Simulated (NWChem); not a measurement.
**BHLYP/cc-pVTZ run of CH3N (methanimine)**

We compute energy and forces of CH3N (methanimine). Input form: an ASE script.

Program for the calculation: NWChem 7.3.0.

**1. The molecule**

CH3N has 5 atoms, charge 0, and is taken as a singlet. As SMILES, `C=N`. The shape is that of a PBE0-D4/def2-TZVP optimisation.

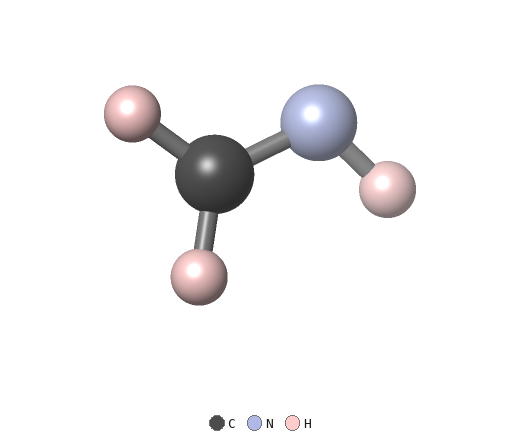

The structure, seen from a chosen angle (carbon dark grey, nitrogen light blue, hydrogen pink).

**2. Energy and forces at BHLYP/cc-pVTZ**

Input file run.py:

```python
from ase import Atoms
from ase.calculators.nwchem import NWChem

molecule = Atoms(['C', 'N', 'H', 'H', 'H'], positions=[
    [-0.037200, -0.386500, 0.038000],
    [0.623200, 0.654300, -0.225900],
    [-1.090200, -0.400600, 0.342700],
    [0.457500, -1.356900, -0.036200],
    [0.046700, 1.489800, -0.118600],
])

calc = NWChem(
    label='ch3n',
    theory='dft',
    memory='2200 mb',
    basis='cc-pVTZ',
    basispar='spherical bse',
    dft={'xc': 'bhlyp', 'mult': '1', 'grid': 'fine', 'convergence': 'energy 1e-08', 'iterations': '100', 'mulliken': None},
)
molecule.calc = calc

forces = molecule.get_forces()
print("Total energy (eV):", round(molecule.get_potential_energy(), 6))
print("forces (eV/A):")
for s, f in zip(molecule.symbols, forces):
    print(f"{s:2s} {f[0]:10.5f} {f[1]:10.5f} {f[2]:10.5f}")
print("dipole (e A):", molecule.get_dipole_moment().round(4))
```

Launch:

```bash
export ASE_NWCHEM_COMMAND="nwchem PREFIX.nwi > PREFIX.nwo"
python run.py
```

What values should one expect? Wanted: total energy; dipole moment; HOMO energy; LUMO energy; HOMO–LUMO gap; largest force on an atom.

**Answer.** As computed:

At BHLYP/cc-pVTZ:

```
                quantity         value
            total energy  -94.60451 Eh
           dipole moment        2.04 D
             HOMO energy      -9.25 eV
             LUMO energy       0.93 eV
           HOMO–LUMO gap      10.18 eV
largest force on an atom    0.711 eV/Å
```

In words: Mulliken charges run from -0.26 on N2 to +0.15 on H5; they depend strongly on the basis. The largest force is 0.71 eV/Å: the shape isn't a stationary point for this species at this level. The measured dipole moment is 2.00 D (NIST CCCBDB); the computed value is 0.04 D (1.8 %) too high.

**Sources of the measured values.**

NIST CCCBDB quotes, for the gas: dipole moment 2 D.

Run time: the NWChem run behind this (5 atoms in its input) took 11 s of wall time on one thread of AMD EPYC 9R45 (Zen 5). The host was shared with other jobs.
